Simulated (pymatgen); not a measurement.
# Lu₂FeS₄ with part of its Fe replaced by Mn

Lu₂FeS₄ (space group Fd3̄m, No. 227); a = 10.807 Å. Kinematic patterns for neutrons of 1.594 Å, with 40 % of the Fe atoms replaced at random by Mn. Each pattern is scaled to its strongest line.

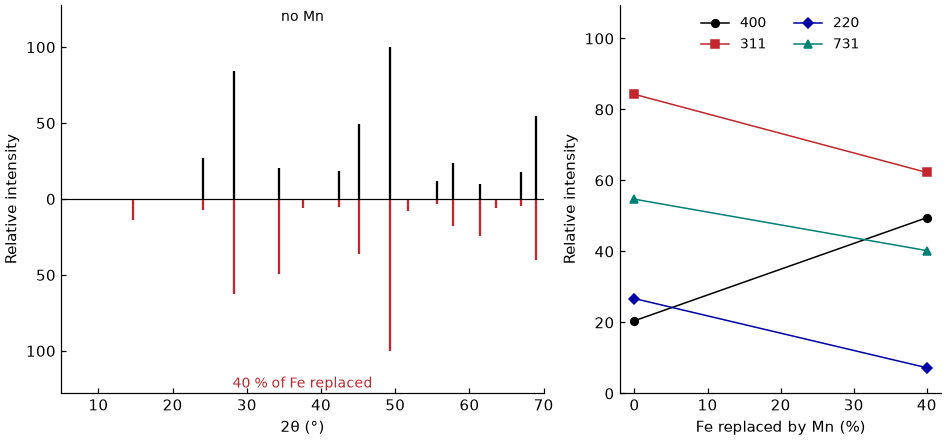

(400) at 34.31° changes most, from 20 % of the strongest line to 50 %. For neutrons Fe has a scattering length of 9.4 fm and Mn one of −3.7 fm, so the site's average goes to 4.2 fm. The cell was kept fixed, so the lines stay where they are; in a real solid solution the lattice constants would change too and shift them.

Unless a measurement is named, the values are calculated.

Measured cost of the runs behind these results (pymatgen, neutron powder pattern, Lu2FeS4): 2 runs, 1.8 to 1.9 s each, on 1 thread of Arm Neoverse V1, shared host.
